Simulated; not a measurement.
# Neighbours in BaF₂, shell by shell

Frankdicksonite (BaF₂), cubic, space group Fm3̄m (No. 225), with a = 6.044 Å. Cell and atoms were relaxed with LDA.

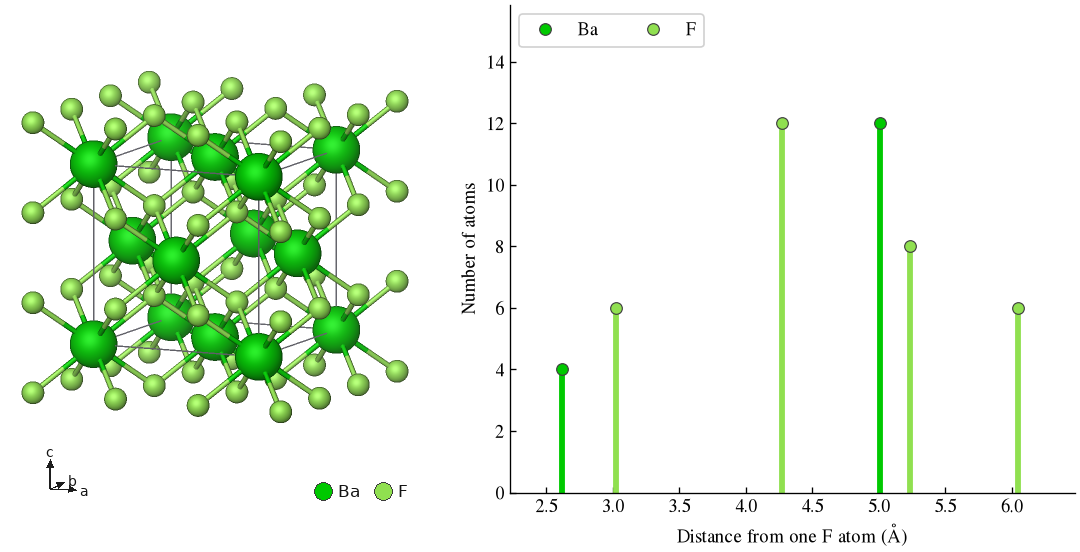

Counting outward from one F, the atoms come in shells: 4 Ba at 2.62 Å, 6 F at 3.02 Å, 12 F at 4.27 Å and 12 Ba at 5.01 Å. These are the distances at which a pair distribution function of the crystal peaks. The nearest other F atoms lie 3.02 Å away, 1.15 times as far as the first shell.

| distance (Å) | element | atoms |
| --- | --- | --- |
| 2.617 | Ba | 4 |
| 3.022 | F | 6 |
| 4.274 | F | 12 |
| 5.011 | Ba | 12 |
| 5.234 | F | 8 |
| 6.044 | F | 6 |

Cost of the run (cell relaxation, LDA, BaF2, 3 atoms, k-mesh 8×8×8, cutoff 420 eV): 0.97 s of wall time on 4 threads of Intel Xeon Platinum 8375C at 2.90GHz (Ice Lake), shared host.
